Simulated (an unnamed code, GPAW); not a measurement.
## Optical response of CuAgI2 (model structure)

Aim: the dielectric function of CuAgI2 (model structure), and the optical constants that follow from it. The structure is a model built here, which may or may not match a known phase. It was built so: 1 of the 2 Cu atoms of the cell replaced by Ag in the P4/nmm structure of CuI. The cell is first relaxed with the unnamed code.

Method: DFT, revPBE, plane-wave PAW (GPAW data sets), scalar-relativistic, RPA, optical limit, in GPAW 26.7.0.

### Step 1. The starting structure

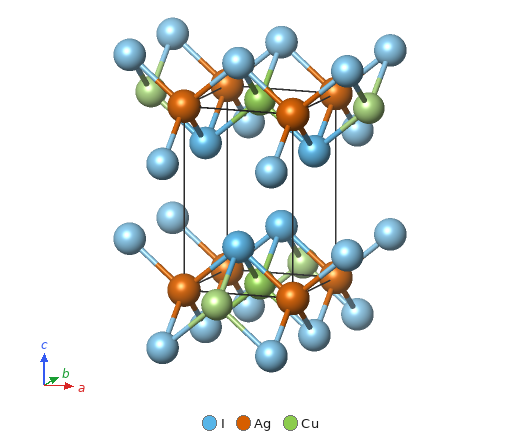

The starting structure, seen slightly off an axis (iodine blue, silver orange, copper green). Some periodic images of atoms are drawn too.

Structure file:

```cif
data_structure
_symmetry_space_group_name_H-M 'P-4m2'
_symmetry_Int_Tables_number 115
_cell_length_a 4.1785
_cell_length_b 4.1785
_cell_length_c 6.6929
_cell_angle_alpha 90.000
_cell_angle_beta 90.000
_cell_angle_gamma 90.000
_cell_volume 116.86
loop_
_atom_site_label
_atom_site_type_symbol
_atom_site_symmetry_multiplicity
_atom_site_Wyckoff_symbol
_atom_site_fract_x
_atom_site_fract_y
_atom_site_fract_z
_atom_site_occupancy
I1 I 2 g 0.00000 0.50000 0.74303 1
Ag1 Ag 1 a 0.00000 0.00000 0.00000 1
Cu1 Cu 1 b 0.50000 0.50000 0.00000 1
```

### Step 2. Relaxation

The structure was built or cut out here, so it is relaxed before any spectrum is computed.

This step: DFT, revPBE, plane-wave PAW, default files, scalar-relativistic, relaxation (unnamed code).

input.yaml

```yaml
crystal:
  lattice:
    - [4.17849009, 0.0, 0.0]
    - [0.0, 4.17849009, 0.0]
    - [0.0, 0.0, 6.6928825]
  atoms:
    - { symbol: I, position: [0.0, 0.5, 0.74303436] }
    - { symbol: I, position: [0.5, 0.0, 0.25696564] }
    - { symbol: Ag, position: [0.0, 0.0, 0.0] }
    - { symbol: Cu, position: [0.5, 0.5, 0.0] }
kpoints:
  mp_grid: { grid: [6, 6, 4] }
scf:
  occupations: { method: fermi_dirac, width: 0.05 }
hamiltonian:
  xc: revpbe
output:
  forces: true
  stress: true
  write_density: true
  write_potential: true
  elf: true
  volumetric_format: npy
relax:
  f_tol: 0.02
  max_steps: 50
  cell: {}
```

Run with:

```
$ dft run input.yaml --threads 1 --pin off --max-ram 4096MiB --backend cpu --events-out ev --progress --plain --runs-dir out
```

Numbers of over 12 decimals in the logs are rounded to 6 here.

What it wrote:

```text
Engine: dft, aarch64-unknown-linux-gnu
Pseudopotentials: kind: paw
Pseudopotential: I, paw, valence charge 17, recommended cutoff 420 eV (normal), I.paw
Pseudopotential: Ag, paw, valence charge 19, recommended cutoff 420 eV (normal), Ag.paw
Pseudopotential: Cu, paw, valence charge 19, recommended cutoff 420 eV (normal), Cu.paw
Functional definition: revPBE
  parameter kappa = 1.245
  parameter beta = 0.066725
  exchange = pbe_x(kappa = kappa, mu = beta*pi^2/3)
  correlation = pbe_c(beta = beta)
Crystal: 4 atoms, lattice volume = 116.856 Å³
Basis set: ecut = 420 eV, 2263 PW (Γ), exchange–correlation on 60×60×90 points (8 copies of the dense FFT grid, shifted against one another)
Bands: 44, of which v1, the nominal top of the filled ones, is band 36 counted from 1 (35 counted from 0)
Symmetry: 8 space group operations
Space group: P-4m2 (ITA 115), of the structure as read, at distance tolerance 4.9e-5 Å
k-points: 30 of 144 (time reversal used)
Non-local potential: I, projectors of the file, l = 0: 2, l = 1: 2, l = 2: 2, l = 3: 2
Non-local potential: Ag, projectors of the file, l = 0: 3, l = 1: 2, l = 2: 2, l = 3: 1
Non-local potential: Cu, projectors of the file, l = 0: 3, l = 1: 2, l = 2: 3, l = 3: 1
PAW form: soft (Blöchl's): semilocal exchange-correlation on the pseudo side does not see the compensation charge
PAW frozen core: I, regenerated for the run's functional, and the local potential with it (the file was generated under x = pbe(κ = 0.804, μ = 0.219515), c = pbe(β = 0.066725))
PAW frozen core: Ag, regenerated for the run's functional, and the local potential with it (the file was generated under x = pbe(κ = 0.804, μ = 0.219515), c = pbe(β = 0.066725))
PAW frozen core: Cu, regenerated for the run's functional, and the local potential with it (the file was generated under x = pbe(κ = 0.804, μ = 0.219515), c = pbe(β = 0.066725))
PAW one-centre angular grid: I, 590 points (default); XC on 64 Gauss nodes
PAW one-centre angular grid: Ag, 590 points (default); XC on 64 Gauss nodes
PAW one-centre angular grid: Cu, 590 points (default); XC on 64 Gauss nodes
Initial density: superposition of atomic densities (neutral atoms: chi_scale 0, normalization atom), corrected by the library's trained network
Initial wavefunctions: pseudopotential atomic-orbital guess
Functional: x = revpbe(κ = 1.245, μ = 0.219515), c = pbe(β = 0.066725)
SCF iter   1: F=—  HF=-29264.294029 eV  |F-HF|=—  |Δ(HF+E_count)|=         —  Δρ=3.20e-3  dr2=7.86e-3  ethr=1.77e-3  ⟨swp⟩=8.7  Hψ=6055  notcnv=0  defer=8
preconditioner: auto → Resta (q_TF=auto, 2.517 Å⁻¹)  ε∞=5.5  [insulator: Δε(μ)=1.673 eV  Ē_g=9.761 eV  σ=0.050 eV  W_gap=1.00  n_scr=36 (ndim 8)  ℏωp=20.6 eV  f_vac=0.219  D(μ)=0.00/eV (n_scr^D=0)  ε∞_Penn≈5.5]
SCF iter   2: F=—  HF=-29264.294830 eV  |F-HF|=—  |Δ(HF+E_count)|=   8.01e-4  Δρ=2.24e-3  dr2=3.93e-3  ethr=1.09e-5  ⟨swp⟩=2.0  Hψ=2784  notcnv=0  defer=72
SCF iter   3: F=—  HF=-29264.294135 eV  |F-HF|=—  |Δ(HF+E_count)|=   6.95e-4  Δρ=8.83e-4  dr2=6.00e-4  ethr=5.46e-6  ⟨swp⟩=2.0  Hψ=2359  notcnv=0  defer=72
SCF iter   4: F=—  HF=-29264.294403 eV  |F-HF|=—  |Δ(HF+E_count)|=   2.68e-4  Δρ=3.77e-4  dr2=1.73e-4  ethr=8.33e-7  ⟨swp⟩=2.0  Hψ=1596  notcnv=0  defer=72
SCF iter   5: F=—  HF=-29264.294577 eV  |F-HF|=—  |Δ(HF+E_count)|=   1.73e-4  Δρ=8.35e-5  dr2=1.83e-5  ethr=2.41e-7  ⟨swp⟩=2.0  Hψ=1768  notcnv=0  defer=72
SCF iter   6: F=—  HF=-29264.294616 eV  |F-HF|=—  |Δ(HF+E_count)|=   3.90e-5  Δρ=3.21e-5  dr2=2.47e-6  ethr=2.54e-8  ⟨swp⟩=2.0  Hψ=1774  notcnv=0  defer=72
SCF iter   7: F=—  HF=-29264.294621 eV  |F-HF|=—  |Δ(HF+E_count)|=   5.33e-6  Δρ=1.05e-5  dr2=1.56e-7  ethr=3.43e-9  ⟨swp⟩=2.1  Hψ=1776  notcnv=0  defer=72
SCF iter   8: F=-29264.294622 eV  HF=-29264.294622 eV  |F-HF|=6.09e-8  |Δ(HF+E_count)|=   8.08e-7  Δρ=2.77e-6  dr2=7.39e-9  ethr=1.39e-10  ⟨swp⟩=9.7  Hψ=8405  notcnv=0
SCF 1 converged in 8 iterations: F = -29264.294622 eV  dr2 = 7.39e-9
  greatest PAW one-centre occupation: 1.000 electrons in one spin orbital (limit 2), on the Cu atom at site 3 (counted from 0), in its partial waves of l = 0
relax step   1: F+E_penalty+E_count = -29264.29462217 eV  Δ(F+E_penalty+E_count) = +0.000e0 eV  max|allowed force component| = 1.143e0 eV/Å  Δτ_max = 0.0000 Å  P = +6.413 GPa  Ω = 116.856 Å³  (8 SCF iters, dr2 threshold 1.00e-7 eV, accepted)
Crystal: 4 atoms, lattice volume = 133.318 Å³
Basis set: ecut = 420 eV, 2663 PW (Γ), exchange–correlation on 60×60×90 points (8 copies of the dense FFT grid, shifted against one another)
Initial density: handed on by an earlier stage of this run
Initial wavefunctions: those handed on with the density
iter 1 solved again at ethr=1.47e-4 eV; its pass at ethr=3.10e-3 eV (dr2=1.06e-1 eV) is discarded
SCF iter   1: F=—  HF=-29264.567114 eV  |F-HF|=—  |Δ(HF+E_count)|=         —  Δρ=8.71e-3  dr2=1.08e-1  ethr=1.47e-4  ⟨swp⟩=1.9  Hψ=8016  notcnv=0
preconditioner: auto → Resta (q_TF=auto, 2.462 Å⁻¹)  ε∞=5.6  [insulator: Δε(μ)=1.383 eV  Ē_g=8.992 eV  σ=0.050 eV  W_gap=1.00  n_scr=36 (ndim 8)  ℏωp=19.3 eV  f_vac=0.236  D(μ)=0.00/eV (n_scr^D=0)  ε∞_Penn≈5.6]
SCF iter   2: F=—  HF=-29264.547097 eV  |F-HF|=—  |Δ(HF+E_count)|=   2.00e-2  Δρ=4.03e-3  dr2=3.39e-2  ethr=1.47e-4  ⟨swp⟩=2.7  Hψ=1902  notcnv=0
SCF iter   3: F=—  HF=-29264.548852 eV  |F-HF|=—  |Δ(HF+E_count)|=   1.76e-3  Δρ=6.59e-3  dr2=3.30e-2  ethr=4.70e-5  ⟨swp⟩=2.6  Hψ=2629  notcnv=0
SCF iter   4: F=—  HF=-29264.540636 eV  |F-HF|=—  |Δ(HF+E_count)|=   8.22e-3  Δρ=7.75e-4  dr2=9.56e-4  ethr=4.58e-5  ⟨swp⟩=2.0  Hψ=2766  notcnv=0  defer=63
SCF iter   5: F=—  HF=-29264.540859 eV  |F-HF|=—  |Δ(HF+E_count)|=   2.23e-4  Δρ=3.14e-4  dr2=2.31e-4  ethr=1.33e-6  ⟨swp⟩=2.5  Hψ=1834  notcnv=0  defer=63
SCF iter   6: F=—  HF=-29264.540969 eV  |F-HF|=—  |Δ(HF+E_count)|=   1.10e-4  Δρ=1.43e-4  dr2=3.54e-5  ethr=3.21e-7  ⟨swp⟩=2.0  Hψ=1759  notcnv=0  defer=63
SCF iter   7: F=—  HF=-29264.541028 eV  |F-HF|=—  |Δ(HF+E_count)|=   5.91e-5  Δρ=4.24e-5  dr2=2.59e-6  ethr=4.92e-8  ⟨swp⟩=2.0  Hψ=1775  notcnv=0  defer=63
SCF iter   8: F=—  HF=-29264.541039 eV  |F-HF|=—  |Δ(HF+E_count)|=   1.06e-5  Δρ=2.61e-5  dr2=6.91e-7  ethr=3.59e-9  ⟨swp⟩=2.1  Hψ=1865  notcnv=0  defer=63
SCF iter   9: F=-29264.541040 eV  HF=-29264.541040 eV  |F-HF|=9.38e-8  |Δ(HF+E_count)|=   1.24e-6  Δρ=2.93e-6  dr2=1.74e-8  ethr=5.56e-10  ⟨swp⟩=9.2  Hψ=8914  notcnv=0
SCF 2 converged in 9 iterations: F = -29264.541040 eV  dr2 = 1.74e-8
[...]
relax step  12: F+E_penalty+E_count = -29264.68466145 eV  Δ(F+E_penalty+E_count) = +5.110e-5 eV  max|allowed force component| = 4.047e-4 eV/Å  Δτ_max = 0.0029 Å  P = +0.001 GPa  Ω = 163.145 Å³  energy of the carried Pulay correction = -3.185e-3 eV  (10 SCF iters, accepted)
relax step  13: F+E_penalty+E_count = -29264.68844217 eV  Δ(F+E_penalty+E_count) = -3.781e-3 eV  max|allowed force component| = 7.839e-4 eV/Å  Δτ_max = 0.0000 Å  P = +0.027 GPa  Ω = 163.145 Å³  stress off target by 8.97e-2 GPa  SCF on the basis re-selected at this cell (its energy is not comparable with the rows above)  (12 SCF iters)
relax step  14: F+E_penalty+E_count = -29264.68943745 eV  Δ(F+E_penalty+E_count) = -9.953e-4 eV  max|allowed force component| = 1.936e-3 eV/Å  Δτ_max = 0.0239 Å  P = +0.019 GPa  Ω = 165.928 Å³  energy of the carried Pulay correction = -5.357e-4 eV  (9 SCF iters, dr2 threshold 2.01e-8 eV, accepted)
relax step  15: F+E_penalty+E_count = -29264.69049705 eV  Δ(F+E_penalty+E_count) = -1.060e-3 eV  max|allowed force component| = 1.735e-2 eV/Å  Δτ_max = 0.0526 Å  P = +0.065 GPa  Ω = 171.945 Å³  energy of the carried Pulay correction = -1.696e-3 eV  (9 SCF iters, dr2 threshold 1.10e-8 eV, accepted)
relax step  16: F+E_penalty+E_count = -29264.68967022 eV  Δ(F+E_penalty+E_count) = +8.268e-4 eV  max|allowed force component| = 6.243e-3 eV/Å  Δτ_max = 0.0457 Å  P = +0.009 GPa  Ω = 178.156 Å³  energy of the carried Pulay correction = -2.893e-3 eV  (9 SCF iters, dr2 threshold 2.35e-8 eV, accepted)
relax step  17: F+E_penalty+E_count = -29264.69047393 eV  Δ(F+E_penalty+E_count) = -8.037e-4 eV  max|allowed force component| = 1.033e-2 eV/Å  Δτ_max = 0.0254 Å  P = -0.018 GPa  Ω = 175.138 Å³  energy of the carried Pulay correction = -2.311e-3 eV  (11 SCF iters, accepted)
relax step  18: F+E_penalty+E_count = -29264.69040326 eV  Δ(F+E_penalty+E_count) = +7.067e-5 eV  max|allowed force component| = 2.299e-3 eV/Å  Δτ_max = 0.0068 Å  P = +0.010 GPa  Ω = 175.792 Å³  energy of the carried Pulay correction = -2.437e-3 eV  (10 SCF iters, accepted)
iter 1 solved again at ethr=2.57e-6 eV; its pass at ethr=3.10e-3 eV (dr2=1.85e-3 eV) is discarded
SCF iter   1: F=—  HF=-29264.653819 eV  |F-HF|=—  |Δ(HF+E_count)|=         —  Δρ=1.01e-3  dr2=7.72e-4  ethr=2.57e-6  ⟨swp⟩=3.0  Hψ=8876  notcnv=0
preconditioner: auto → Resta (q_TF=auto, 2.351 Å⁻¹)  ε∞=4.7  [insulator: Δε(μ)=1.723 eV  Ē_g=8.684 eV  σ=0.050 eV  W_gap=1.00  n_scr=38 (ndim 8)  ℏωp=16.8 eV  f_vac=0.401  D(μ)=0.00/eV (n_scr^D=0)  ε∞_Penn≈4.7  vacuum switching on, ρ_ref=5.5e-3 e/Å³]
SCF iter   2: F=—  HF=-29264.680340 eV  |F-HF|=—  |Δ(HF+E_count)|=   2.65e-2  Δρ=5.02e-4  dr2=4.75e-5  ethr=1.07e-6  ⟨swp⟩=3.2  Hψ=2208  notcnv=0
SCF iter   3: F=—  HF=-29264.688765 eV  |F-HF|=—  |Δ(HF+E_count)|=   8.42e-3  Δρ=2.04e-4  dr2=1.01e-4  ethr=6.60e-8  ⟨swp⟩=4.4  Hψ=3218  notcnv=0
SCF iter   4: F=—  HF=-29264.689405 eV  |F-HF|=—  |Δ(HF+E_count)|=   6.40e-4  Δρ=1.74e-4  dr2=5.96e-5  ethr=6.60e-8  ⟨swp⟩=2.0  Hψ=1607  notcnv=0
SCF iter   5: F=—  HF=-29264.691374 eV  |F-HF|=—  |Δ(HF+E_count)|=   1.97e-3  Δρ=9.21e-5  dr2=7.56e-6  ethr=6.60e-8  ⟨swp⟩=2.9  Hψ=2284  notcnv=0
SCF iter   6: F=—  HF=-29264.692143 eV  |F-HF|=—  |Δ(HF+E_count)|=   7.70e-4  Δρ=3.43e-5  dr2=4.04e-6  ethr=1.05e-8  ⟨swp⟩=3.0  Hψ=2515  notcnv=0
SCF iter   7: F=—  HF=-29264.692380 eV  |F-HF|=—  |Δ(HF+E_count)|=   2.37e-4  Δρ=1.24e-5  dr2=1.35e-6  ethr=5.61e-9  ⟨swp⟩=2.2  Hψ=2091  notcnv=0
SCF iter   8: F=—  HF=-29264.692380 eV  |F-HF|=—  |Δ(HF+E_count)|=   5.26e-7  Δρ=2.35e-6  dr2=3.48e-8  ethr=1.87e-9  ⟨swp⟩=2.0  Hψ=1793  notcnv=0
SCF iter   9: F=—  HF=-29264.692380 eV  |F-HF|=—  |Δ(HF+E_count)|=   4.40e-9  Δρ=6.61e-7  dr2=1.32e-9  ethr=4.84e-11  ⟨swp⟩=2.0  Hψ=1856  notcnv=0
SCF iter  10: F=—  HF=-29264.692380 eV  |F-HF|=—  |Δ(HF+E_count)|=   5.62e-9  Δρ=1.50e-7  dr2=4.95e-11  ethr=1.83e-12  ⟨swp⟩=2.8  Hψ=1964  notcnv=0
SCF iter  11: F=-29264.692380 eV  HF=-29264.692380 eV  |F-HF|=2.55e-11  |Δ(HF+E_count)|=  4.22e-10  Δρ=6.23e-8  dr2=9.54e-12  ethr=1.00e-12  ⟨swp⟩=8.0  Hψ=6765  notcnv=0
SCF 19 converged in 11 iterations: F = -29264.692380 eV  dr2 = 9.54e-12
relax step  19: F+E_penalty+E_count = -29264.69238018 eV  Δ(F+E_penalty+E_count) = -1.977e-3 eV  max|allowed force component| = 2.031e-3 eV/Å  Δτ_max = 0.0000 Å  P = +0.008 GPa  Ω = 175.792 Å³  stress off target by 2.23e-2 GPa  SCF on the basis re-selected at this cell (its energy is not comparable with the rows above)  (11 SCF iters)
basis re-selected at this cell: Δ(F+E_penalty+E_count) = -1.977e-3 eV, ΔP = -0.002 GPa vs the last step (what re-selecting the basis moved, of the pressure what is left beyond the Pulay correction that the steps carried, after the strain that the cell walked since its last selection, with what the two solves' SCF thresholds leave and, on support functions, any second-order correction that the steps lacked; it is no m [...]
WARN: The input density's exchange-correlation potential varies sharply where the density is thin. Do not read a vacuum level from v_tot or v_xc, or from such a field of the output density. On a cell that repeats whose density bears no net charge and no dipole along the vacuum's axis use v_es (v_loc + v_h of the components); under efield.dipole_correction with no amplitude use v_es + v_field, which holds any external [...]
SCF converged after 11 iterations
Free energy (F): -29264.692380 eV
Harris-Foulkes:  -29264.692380 eV  (|F-HF|=2.55e-11)
Internal energy: -29264.692380 eV  (E = F + TS)
E sigma→0 (E₀):  -29264.692380 eV
Fermi energy:    4.568834 eV
--- Per-component energies (eV) ---
  E_band       = -1901.137752
  E_kinetic    = 1203.830436
  E_local      = -21017.328964  (includes V_loc(G=0)·N_el)
  E_nonlocal   = 306.715309
  E_hartree    = 9967.330933
  E_xc         = -526.188701
  E_vxc        = -600.513557  (∫ρ·V_xc dr)
  E_paw        = -15238.175373  (= ΣΔE_a)
  E_vpaw       = -1728.503327  (= ΣTr[D̂ρ^β])
  E_aug_tail   = 0.000592  (compensation charges beyond the density's cutoff)
  E_ewald      = -3960.679696
  E_core_change = -0.196916  (= ΣΔE_core)
  E_smearing   = -0.000000  (= −TS)
  E_closure    = -0.000000  (closes the sum)
  Σ components = -29264.692380   (vs F -29264.692380, Δ=0.00e0)
--- Forces (eV/Å), atoms counted from 1 ---
  atom   1  I     -0.00000000    -0.00000000    -0.00203129
  atom   2  I     -0.00000000    -0.00000000     0.00203129
  atom   3  Ag    -0.00000000    -0.00000000    -0.00000000
  atom   4  Cu     0.00000000     0.00000000     0.00000000
  max |Σ_I F_I| component: 1.08e-17 eV/Å
--- Stress (GPa, compression-positive) ---
        0.001312       0.000000      -0.000000
        0.000000       0.001312      -0.000000
       -0.000000      -0.000000       0.022260
  P = ⅓ Tr σ = 0.0083 GPa (0.083 kbar)
--- Band table (eV; the first three rows and the last of 30) ---
  k-point 0: bands = [... 32 lower, 2.8032, 3.1020, 3.5708, 3.5708, 5.4195, 7.0906, 7.4453, 9.0103, ... 4 higher]
  k-point 1: bands = [... 32 lower, 2.8032, 3.0696, 3.5675, 3.5675, 5.5805, 7.1009, 7.3903, 8.9877, ... 4 higher]
  k-point 2: bands = [... 32 lower, 2.8032, 3.0404, 3.5641, 3.5641, 5.7595, 7.1220, 7.2990, 8.9088, ... 4 higher]
  k-point 29: bands = [... 32 lower, 2.6621, 2.7376, 2.8663, 2.9529, 7.0067, 7.5705, 7.6279, 7.6279, ... 4 higher]
--- Relaxed structure (16 steps of the walk, 16 accepted, 3 SCFs on fresh bases) ---
  F+E_penalty+E_count = -29264.69238018 eV   max|allowed force component| = 2.031e-3 eV/Å   (the final SCF, on the basis selected at the relaxed cell)
  cell:  # Å, volume = 175.7918 Å³
    - [4.435473, 0.0, 0]
    - [0.0, 4.435473, 0.0]
    - [0, 0.0, 8.935497]
  atoms:
    - { symbol: I, position: [0, 0.5, 0.801756] }
    - { symbol: I, position: [0.5, 0.0, 0.198244] }
    - { symbol: Ag, position: [0, 0.0, 0.0] }
    - { symbol: Cu, position: [0.5, 0.5, 0.0] }
```

Run time: 5.8 min. Hardware: 1 thread of Arm Neoverse V2, shared host; peak memory 0.54 GiB.

Relaxation path:

| step | energy less that of the first step (eV) | largest force component (eV/Å) | pressure (GPa) | volume (Å³) |
| --- | --- | --- | --- | --- |
| 1 | 0.0000 | 1.1433 | 6.41 | 116.86 |
| 2 | -0.2464 | 0.6096 | -1.05 | 133.32 |
| 3 | -0.3473 | 0.1376 | -0.09 | 141.12 |
| 4 | -0.3591 | 0.0772 | 0.25 | 146.92 |
| 5 | -0.3609 | 0.0332 | 0.09 | 147.62 |
| 6 | -0.3620 | 0.0010 | -0.01 | 148.06 |
| 7* | -0.3743 | 0.0022 | 0.16 | 148.06 |
| 8 | -0.3819 | 0.0001 | 0.10 | 152.84 |
| 9 | -0.3887 | 0.0114 | 0.08 | 158.87 |
| 10 | -0.3892 | 0.0178 | 0.03 | 164.60 |
| 11 | -0.3901 | 0.0011 | 0.00 | 162.82 |
| 12 | -0.3900 | 0.0004 | 0.00 | 163.15 |
| 13* | -0.3938 | 0.0008 | 0.03 | 163.15 |
| 14 | -0.3948 | 0.0019 | 0.02 | 165.93 |
| 15 | -0.3959 | 0.0174 | 0.06 | 171.94 |
| 16 | -0.3950 | 0.0062 | 0.01 | 178.16 |
| 17 | -0.3959 | 0.0103 | -0.02 | 175.14 |
| 18 | -0.3958 | 0.0023 | 0.01 | 175.79 |
| 19* | -0.3978 | 0.0020 | 0.01 | 175.79 |

Relaxation steps marked * repeat the geometry before them on a plane-wave basis chosen anew for their cell, so energy and pressure can jump there.

Forces are held to the 8 operations that the run works with; a distortion that breaks them can't arise in this run.

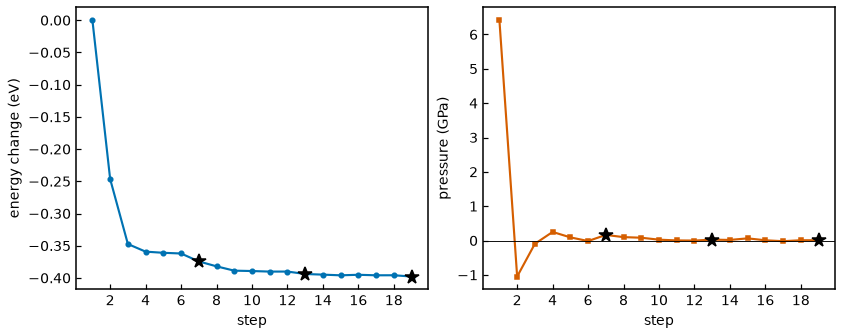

Energy and pressure along the relaxation. Stars mark steps on a basis chosen anew.

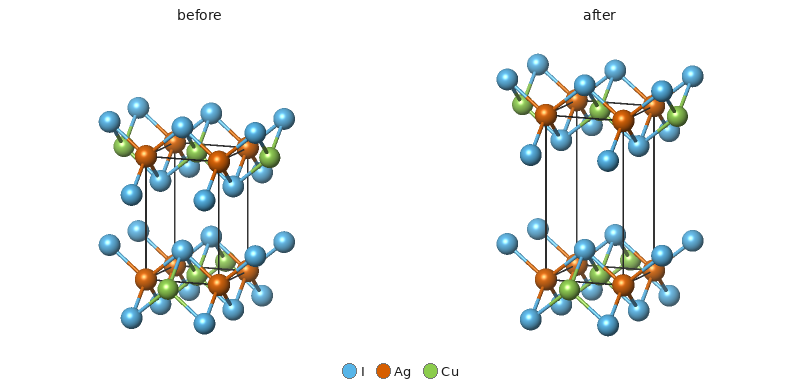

Before and after, at one scale.

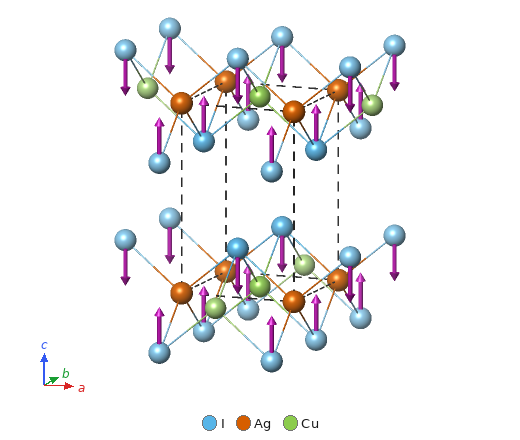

Displacements in the relaxation, exaggerated, measured against the changing cell; the longest in the cell stands for 0.52 Å. Some periodic images of atoms are drawn too.

| cell as run | before | after | change |
| --- | --- | --- | --- |
| a (Å) | 4.178 | 4.435 | +6.2 % |
| b (Å) | 4.178 | 4.435 | +6.2 % |
| c (Å) | 6.693 | 8.935 | +33.5 % |
| volume (Å³/atom) | 29.21 | 43.95 | +50.4 % |

The atoms that moved most (Å, as changes of fractional coordinates times the final cell):

| atom | dx | dy | dz | length |
| --- | --- | --- | --- | --- |
| I2 | 0.000 | 0.000 | -0.525 | 0.525 |
| I1 | 0.000 | 0.000 | 0.525 | 0.525 |

The relaxed structure:

```xyz
4
Lattice="4.4355 0.0000 0.0000 0.0000 4.4355 0.0000 0.0000 0.0000 8.9355" Properties=species:S:1:pos:R:3 pbc="T T T"
I     0.0000    2.2177    7.1641
I     2.2177    0.0000    1.7714
Ag    0.0000    0.0000    0.0000
Cu    2.2177    2.2177    0.0000
```

The relaxation ends with a largest force component of 0.0020 eV/Å and a pressure of 0.01 GPa.

(Part 1 of 3 ends here.)

[Machine, clock and banner lines and Python warnings are left out of the logs.]

[Logs are printed without paths, hosts, clocks, repeated set-up lines and the standing remarks that a program may print on its own settings, such as how far it seeks lower states.]

[Hosts, paths, dates, database ids (printed as entryN), source tags and the programs' standing remarks are cut or masked in the printed files.]
